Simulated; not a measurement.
# The band structure of YSi₂ at 150 K

YSi₂ (space group P6/mmm) as one snapshot of a short molecular-dynamics run at 150 K. Each dot is a state of the changed cell, its area the share of a small-cell state at that wave vector; grey lines are the bands of the unchanged cell, joined by number, so that crossings can look like narrow gaps. Computed with LDA (a plane-wave cutoff of 420 eV and 6 × 6 × 4 k-points). Zero is the Fermi level.

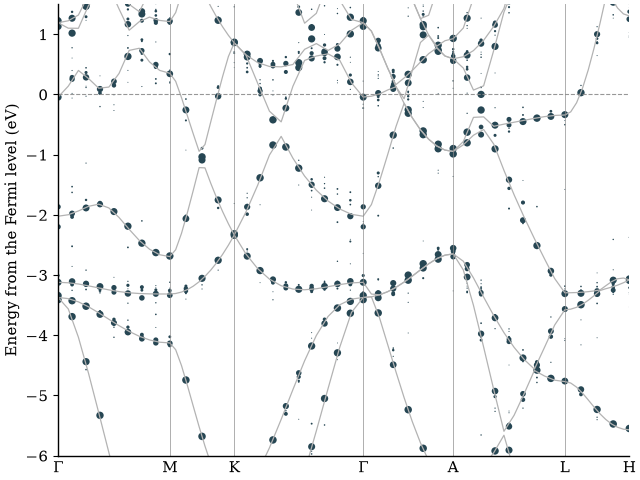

Of the filled weight down to −5.0 eV, 57 % lies in levels that hold at least 0.8 of a state, those at one energy counted together, and 21 % in fragments under 0.5. So the bands are blurred but not washed out by thermal motion. A real crystal averages over many such arrangements, which smooths the split levels into broad bands. At this cell the functional itself gives a pressure of 5 GPa. Spin–orbit coupling is left out.

What the underlying runs cost (LDA, YSi2, cutoff 420 eV), all on 4 threads of AMD EPYC 7B13 (Zen 3), shared host:

| run | atoms | k-mesh | dense mesh | wall time |
| --- | --- | --- | --- | --- |
| SCF, states at listed k-points and DOS | 24 | 6×6×4 | – | 2.9 min |
| SCF, bands and DOS | 3 | 12×12×10 | 18×18×14 | 4.4 s |
